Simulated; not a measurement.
# Charge states of Te_F in LiF

Te on an F site (Te_F) in LiF (Fm3̄m), in a supercell of 54 atoms. The energies are PBEsol results of an electronic-structure code. Formation energies are given with chemical potentials of the pure elements. For F that is the F-rich limit. Other conditions shift all charge states alike, by an amount that depends on the compounds of Te too. The solid line is the lowest formation energy, dotted lines continue each charge state, and the slope is the charge.

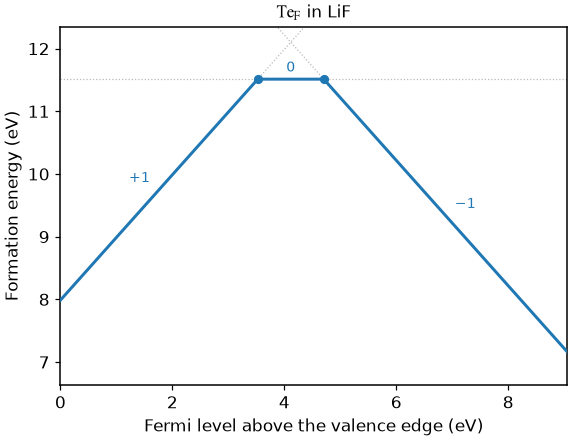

**Which charge state is the lowest with the Fermi level 5.4 eV above the valence edge, and what does the defect cost there?** −1, at 10.82 eV.

**Where is the level ε(+1/0)?** 3.53 eV above the valence edge, which is 5.53 eV below the conduction edge.

Charge states from +1 to −1 were run. Charged states carry corrections for the periodic images and the potential's zero, of up to 1.10 eV. The gap of 9.06 eV is that of PBEsol, which is as a rule too small; with a hybrid functional levels can move by an eV or more too. The chemical potential of Te is that of the pure element; where a compound with the host's elements holds it more firmly, the true limit is lower, which raises all these energies alike and leaves the levels alone.

Unless a measurement is named, the values are calculated.

Wall times in the study that this comes from, which may hold more runs than are used here, all on 4 threads of Arm Neoverse V1, shared host:

| run | level | formula | atoms | charge | k-mesh | cutoff | runs | wall time |
| --- | --- | --- | --- | --- | --- | --- | --- | --- |
| relaxation of atoms | PBEsol | Li27TeF26 | 54 | -1 | 1×1×1 | 420 eV | 1 | 47 s |
| relaxation of atoms | PBEsol, spin-polarised | Li27TeF26 | 54 | 0 | 1×1×1 | 420 eV | 1 | 2.9 min |
| relaxation of atoms | PBEsol | Li27TeF26 | 54 | +1 | 1×1×1 | 420 eV | 1 | 97 s |
| relaxation of atoms | PBEsol, spin-polarised | Li27TeF26 | 54 | +1 | 1×1×1 | 420 eV | 1 | 90 s |
| SCF and bands | PBEsol | LiF | 2 | 0 | 3×3×3 | 420 eV | 1 | 0.62 s |
| SCF, from a saved state | PBEsol | Li27TeF26 | 54 | -1 | 2×2×2 | 420 eV | 1 | 28 s |
| SCF, from a saved state | PBEsol, spin-polarised | Li27TeF26 | 54 | 0 | 2×2×2 | 420 eV | 3 | 59 s to 1.9 min each |
| SCF and fields at the nuclei, from a saved state | PBEsol, spin-polarised | Li27TeF26 | 54 | 0 | 2×2×2 | 420 eV | 1 | 65 s |
| SCF, from a saved state | PBEsol | Li27TeF26 | 54 | +1 | 2×2×2 | 420 eV | 1 | 28 s |
| SCF and fields at the nuclei, from a saved state | PBEsol, spin-polarised | Li27TeF26 | 54 | +1 | 2×2×2 | 420 eV | 1 | 68 s |
| SCF and bands | PBEsol | LiF | 2 | 0 | 6×6×6 | 420 eV | 1 | 0.71 s |
| place-levels (post-processing) | PBEsol | Li27TeF26 | 54 | 0 | – | – | 1 | 0.47 s |

Each time is that of one step. Some steps read the files of earlier runs, which need not all be listed here.
